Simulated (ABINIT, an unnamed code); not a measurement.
# YOF (P4/nmm): G0W0 with ABINIT, start to end

Aim: the G0W0 gap of YOF (P4/nmm) on LDA, step by step.

Method: LDA and many-body steps on it, plane waves, in ABINIT 10.8.3.

### Step 1. Starting point

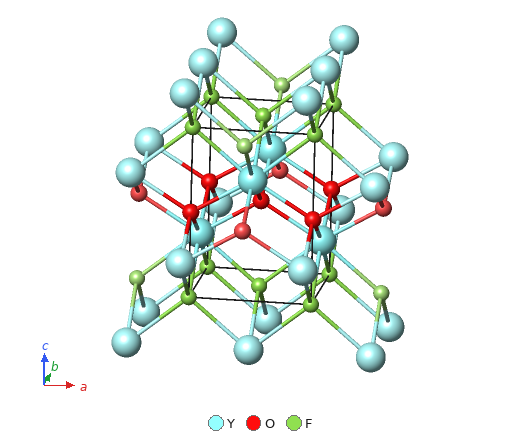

The starting structure, seen slightly off an axis (yttrium teal, oxygen red, fluorine green). Some periodic images of atoms are drawn too.

Structure file:

```cif
data_structure
_symmetry_space_group_name_H-M 'P4/nmm:1'
_symmetry_Int_Tables_number 129
_cell_length_a 3.8323
_cell_length_b 3.8323
_cell_length_c 5.4467
_cell_angle_alpha 90.000
_cell_angle_beta 90.000
_cell_angle_gamma 90.000
_cell_volume 79.99
loop_
_atom_site_label
_atom_site_type_symbol
_atom_site_symmetry_multiplicity
_atom_site_Wyckoff_symbol
_atom_site_fract_x
_atom_site_fract_y
_atom_site_fract_z
_atom_site_occupancy
Y1 Y 2 c 0.50000 0.00000 0.71148 1
O1 O 2 b 0.00000 0.00000 0.50000 1
F1 F 2 a 0.50000 0.50000 0.00000 1
```

The cell and positions are those that the Materials Project relaxed with its own functionals (PBE, PBE+U or r2SCAN), kept fixed.

### Step 2. Ground state

This step: ABINIT 10.8.3; DFT, LDA, plane waves, norm-conserving pseudopotentials.

The ground-state density comes first.

Input file run.abi:

```
acell 3*1.0 Angstrom
rprim 
  3.832268950000 0.000000000000 0.000000000000
  0.000000000000 3.832268950000 0.000000000000
  0.000000000000 0.000000000000 5.446658780000
ntypat 3
znucl 39 8 9
natom 6
typat 1 1 2 2 3 3
xred 
  0.500000000000 0.000000000000 0.711475520000
  0.000000000000 0.500000000000 0.288524480000
  0.000000000000 0.000000000000 0.500000000000
  0.500000000000 0.500000000000 0.500000000000
  0.500000000000 0.500000000000 0.000000000000
  0.000000000000 0.000000000000 0.000000000000
pp_dirpath "pseudos"
pseudos "Y.upf, O.upf, F.upf"
ecut 36
ngkpt 6 6 4
nshiftk 1
shiftk 0 0 0
kptopt 1
chksymbreak 0
nband 31
occopt 1
tolvrs 1e-10
nstep 60
prtwf 0
optforces 0
optstress 0
indata_prefix "in"
outdata_prefix "out"
tmpdata_prefix "tmp"
```

Command:

```sh
$ OMP_NUM_THREADS=1 mpirun -n 4 abinit run.abi > log
```

Numbers of over 12 decimals in the logs are rounded to 6 here.

The log of the run:

```text
.Version 10.8.3 of ABINIT. v10.8.2 released Aug 2026.

 Symmetries : space group P4/n m m (#129); Bravais tP (primitive tetrag.)
================================================================================
 Values of the parameters that define the memory need of the present run
     intxc =       0    ionmov =       0      iscf =       7    lmnmax =       6
     lnmax =       6     mgfft =      60  mpssoang =       3    mqgrid =    3001
     natom =       6  nloc_mem =       1    nspden =       1   nspinor =       1
    nsppol =       1      nsym =      16    n1xccc =    2501    ntypat =       3
    occopt =       1   xclevel =       1
-    mband =          31        mffmem =           1         mkmem =           8
       mpw =        5592          nfft =       96000          nkpt =          30
================================================================================
  Rough estimation (10% accuracy) of disk space for files :
================================================================================

--------------------------------------------------------------------------------
------------- Echo of variables that govern the present computation ------------
--------------------------------------------------------------------------------
 -outvars: echo values of preprocessed input variables --------
            acell      1.8897261259E+00  1.8897261259E+00  1.8897261259E+00 Bohr

      chksymbreak           0
             ecut      3.60000000E+01 Hartree
-          fftalg         312

              ixc       -1012
              kpt      0.00000000E+00  0.00000000E+00  0.00000000E+00
                       1.66666667E-01  0.00000000E+00  0.00000000E+00
                       3.33333333E-01  0.00000000E+00  0.00000000E+00
                       5.00000000E-01  0.00000000E+00  0.00000000E+00
                       1.66666667E-01  1.66666667E-01  0.00000000E+00
                       3.33333333E-01  1.66666667E-01  0.00000000E+00
                       5.00000000E-01  1.66666667E-01  0.00000000E+00
                       3.33333333E-01  3.33333333E-01  0.00000000E+00
                       5.00000000E-01  3.33333333E-01  0.00000000E+00
   [... 19 further rows ...]
                       5.00000000E-01  3.33333333E-01  5.00000000E-01
                       5.00000000E-01  5.00000000E-01  5.00000000E-01
         kptrlatt        6    0    0      0    6    0      0    0    4
          kptrlen      4.11707736E+01
P           mkmem           8
            natom           6
            nband          31
            ngfft          40      40      60
             nkpt          30
            nstep          60
             nsym          16
           ntypat           3
              occ      2.000000  2.000000  2.000000  2.000000  2.000000  2.000000
                       2.000000  2.000000  2.000000  2.000000  2.000000  2.000000
                       2.000000  2.000000  2.000000  2.000000  2.000000  2.000000
                       2.000000  2.000000  2.000000  2.000000  2.000000  2.000000
                       0.000000  0.000000  0.000000  0.000000  0.000000  0.000000
                       0.000000
        optforces           0
        optstress           0
            prtwf           0
            rprim      3.8322689500E+00  0.0000000000E+00  0.0000000000E+00
[...]
spgroup         129

           tolvrs      1.00000000E-10

             xred      5.0000000000E-01  0.0000000000E+00  7.1147552000E-01
[...]
znucl       39.00000    8.00000    9.00000

================================================================================

 chkinp: Checking input parameters for consistency.

================================================================================
== DATASET  1 ==================================================================
-   mpi_nproc: 4, omp_nthreads: 1 (-1 if OMP is not activated)

--- !DatasetInfo
iteration_state: {dtset: 1, }
dimensions: {natom: 6, nkpt: 30, mband: 31, nsppol: 1, nspinor: 1, nspden: 1, mpw: 5592, }
cutoff_energies: {ecut:  36.0, pawecutdg:  -1.0, }
electrons: {nelect:   4.80000000E+01, charge:   0.00000000E+00, occopt:   1.00000000E+00, tsmear:   1.00000000E-02, }

 Real(R)+Recip(G) space primitive vectors, cartesian coordinates (Bohr,Bohr^-1):
 R(1)=  7.2419388  0.0000000  0.0000000  G(1)=  0.1380846  0.0000000  0.0000000
 R(2)=  0.0000000  7.2419388  0.0000000  G(2)=  0.0000000  0.1380846  0.0000000
 R(3)=  0.0000000  0.0000000 10.2926934  G(3)=  0.0000000  0.0000000  0.0971563
 Unit cell volume ucvol=  5.3980727E+02 bohr^3
 Angles (23,13,12)=  9.00000000E+01  9.00000000E+01  9.00000000E+01 degrees

 getcut: wavevector=  0.0000  0.0000  0.0000  ngfft=  40  40  60
         ecut(hartree)=     36.000   => boxcut(ratio)=   2.04498

--- Pseudopotential description ------------------------------------------------
- Y Generated using ONCVPSP code by D. R. Hamann
- 39.00000  11.00000  180309                  znucl, zion, pspdat
12 -1012 2 -1 1724                            pspcod,pspxc,lmax,lloc,mmax
     nproj     2     2     2
  pspatm : epsatm=   18.49213021
         --- l  ekb(1:nproj) -->
[...]
pspatm: atomic psp has been read  and splines computed

- O Generated using ONCVPSP code by D. R. Hamann
-  8.00000   6.00000  201201                  znucl, zion, pspdat
12 -1012 2 -1 926                             pspcod,pspxc,lmax,lloc,mmax
     nproj     2     2     1
  pspatm : epsatm=    6.27558587
         --- l  ekb(1:nproj) -->
[...]
2   -1.033686
 pspatm: atomic psp has been read  and splines computed

- F Generated using ONCVPSP code by D. R. Hamann
-  9.00000   7.00000  201202                  znucl, zion, pspdat
12 -1012 2 -1 824                             pspcod,pspxc,lmax,lloc,mmax
     nproj     2     2     1
  pspatm : epsatm=    4.94580260
         --- l  ekb(1:nproj) -->
[...]
2   -2.364936
 pspatm: atomic psp has been read  and splines computed

   2.85249779E+03                                ecore*ucvol(ha*bohr**3)
--------------------------------------------------------------------------------

_setup2: Arith. and geom. avg. npw (full set) are    5568.799    5568.787

================================================================================

--- !BeginCycle
iteration_state: {dtset: 1, }
solver: {iscf: 7, nstep: 60, nline: 4, wfoptalg: 0, }
tolerances: {tolvrs: 1.00E-10, }

     iter   Etot(hartree)      deltaE(h)  residm     vres2
 ETOT  1  -163.90696268486    -1.639E+02 1.603E-01 1.900E+03
 ETOT  2  -163.68400475631     2.230E-01 3.000E-02 2.086E+03
 ETOT  3  -164.40417480477    -7.202E-01 7.559E-03 1.781E+02
 ETOT  4  -164.42903464915    -2.486E-02 3.657E-03 1.783E+01
 ETOT  5  -164.43081782392    -1.783E-03 1.183E-03 4.558E+00
 ETOT  6  -164.43203386183    -1.216E-03 8.724E-04 2.900E-01
 ETOT  7  -164.43205147268    -1.761E-05 4.830E-04 1.043E-03
 ETOT  8  -164.43205185232    -3.796E-07 3.274E-04 3.703E-04
 ETOT  9  -164.43205195473    -1.024E-07 3.405E-04 2.485E-06
 ETOT 10  -164.43205195542    -6.914E-10 2.232E-04 5.009E-07
 ETOT 11  -164.43205195547    -4.647E-11 2.088E-04 1.415E-08
 ETOT 12  -164.43205195547     1.251E-12 1.351E-04 2.984E-10
 ETOT 13  -164.43205195547    -3.951E-12 1.181E-04 2.321E-11

 At SCF step   13       vres2   =  2.32E-11 < tolvrs=  1.00E-10 =>converged.

--- !ResultsGS
iteration_state: {dtset: 1, }
comment   : Summary of ground state results
lattice_vectors:
- [  7.2419388,   0.0000000,   0.0000000, ]
- [  0.0000000,   7.2419388,   0.0000000, ]
- [  0.0000000,   0.0000000,  10.2926934, ]
lattice_lengths: [   7.24194,    7.24194,   10.29269, ]
lattice_angles: [ 90.000,  90.000,  90.000, ] # degrees, (23, 13, 12)
lattice_volume:   5.3980727E+02
convergence: {deltae: -3.951E-12, res2:  2.321E-11, residm:  1.181E-04, diffor:  0.000E+00, }
etotal    :  -1.64432052E+02
entropy   :   0.00000000E+00
fermie    :   1.85536880E-01
cartesian_stress_tensor: null
pressure_GPa: null
xred      :
- [  5.0000E-01,   0.0000E+00,   7.1148E-01,  Y]
- [  0.0000E+00,   5.0000E-01,   2.8852E-01,  Y]
- [  0.0000E+00,   0.0000E+00,   5.0000E-01,  O]
- [  5.0000E-01,   5.0000E-01,   5.0000E-01,  O]
- [  5.0000E-01,   5.0000E-01,   0.0000E+00,  F]
- [  0.0000E+00,   0.0000E+00,   0.0000E+00,  F]
cartesian_forces: null
force_length_stats: {min: null, max: null, mean: null, }

 Integrated electronic density in atomic spheres:
 ------------------------------------------------
 Atom  Sphere_radius  Integrated_density
[...]
================================================================================

 ----iterations are completed or convergence reached----

 Mean square residual over all n,k,spin=   34.452E-08; max=  11.809E-05
 reduced coordinates (array xred) for    6 atoms
[...]
0.000000000000      0.500000000000      0.288524480000
       0.000000000000      0.000000000000      0.500000000000
       0.500000000000      0.500000000000      0.500000000000
       0.500000000000      0.500000000000      0.000000000000
       0.000000000000      0.000000000000      0.000000000000
 rms dE/dt=  0.0000E+00; max dE/dt=  0.0000E+00; dE/dt below (all hartree)
    1       0.000000000000      0.000000000000      0.000000000000
    2       0.000000000000      0.000000000000      0.000000000000
    3       0.000000000000      0.000000000000      0.000000000000
    4       0.000000000000      0.000000000000      0.000000000000
    5       0.000000000000      0.000000000000      0.000000000000
    6       0.000000000000      0.000000000000      0.000000000000

 cartesian coordinates (angstrom) at end:
    1      1.916134     0.000000     3.875164
    2      0.000000     1.916134     1.571494
    3      0.000000     0.000000     2.723329
    4      1.916134     1.916134     2.723329
    5      1.916134     1.916134     0.000000
    6      0.000000     0.000000     0.000000
 length scales=  1.889726125908  1.889726125908  1.889726125908 bohr
              =  1.000000000000  1.000000000000  1.000000000000 angstroms
 prteigrs : about to open file out_EIG
 Fermi (or HOMO) energy (hartree) =   0.18554   Average Vxc (hartree)=  -0.41194
 Eigenvalues (hartree) for nkpt=  30  k points:
 kpt#   1, nband= 31, wtk=  0.00694, kpt=  0.0000  0.0000  0.0000 (reduced coord)
  -1.27308   -1.26988   -0.64094   -0.60299   -0.55012   -0.54310   -0.54310   -0.53561
  -0.53384   -0.53384   -0.36601   -0.35683    0.00037    0.00949    0.00949    0.02035
   0.07736    0.07736    0.09804    0.09804    0.12979    0.15030    0.17755    0.17755
   0.36398    0.39001    0.39395    0.41035    0.45893    0.46202    0.51569
 prteigrs : prtvol=0 or 1, do not print more k-points.

--- !EnergyTerms
iteration_state     : {dtset: 1, }
comment             : Components of total free energy in Hartree
kinetic             :  7.76012356808095E+01
hartree             :  3.40068359974531E+01
xc                  : -3.50959993962344E+01
Ewald energy        : -1.23087931473222E+02
psp_core            :  5.28428929462011E+00
local_psp           : -1.20825847459072E+02
non_local_psp       : -2.31463459982420E+00
total_energy        : -1.64432051955470E+02
total_energy_eV     : -4.47442407697951E+03
band_energy         : -1.34316666132436E+01

== END DATASET(S) ==============================================================
================================================================================

 -outvars: echo values of variables after computation  --------
           etotal     -1.6443205196E+02
            nband          31
             nkpt          30
          spgroup         129
 [... the other variables as echoed above ...]

 Calculation completed.
```

Wall time 54 s (4 MPI ranks of Intel Xeon Platinum 8559C (Emerald Rapids), shared host); peak memory 0.42 GiB.

Numbers from this step:

- total energy: -4474.4241 eV
- gap: 4.856 eV
- k of the valence top: 0.1667, 0.1667, 0.5
- k of the conduction bottom: 0, 0, 0
- least direct gap: 5.073 eV

The gap is indirect, with the least direct gap 0.22 eV higher.

(Continued in part 2 of 3.)

[Paths, hosts, dates, memory and timing lines, banners, echoed tables and standing remarks are left out of the program output.]

[Logs are printed without paths, hosts, clocks, repeated set-up lines and the standing remarks that a program may print on its own settings, such as how far it seeks lower states.]

[Runs of the session that timed out or met a known fault of the program may be left out.]

[Hosts, paths, dates, database ids (printed as entryN), source tags and the programs' standing remarks are cut or masked in the printed files.]

[G0W0 gaps are taken among the corrected bands and points alone; a level outside them can change the order at an edge.]

[Where the unnamed code stands beside ABINIT at settings called matched, ABINIT's density can come from a denser mesh and the files from another edition; pairs whose starting gaps differed by over 0.03 eV were left out, so agreement reads better than it is.]
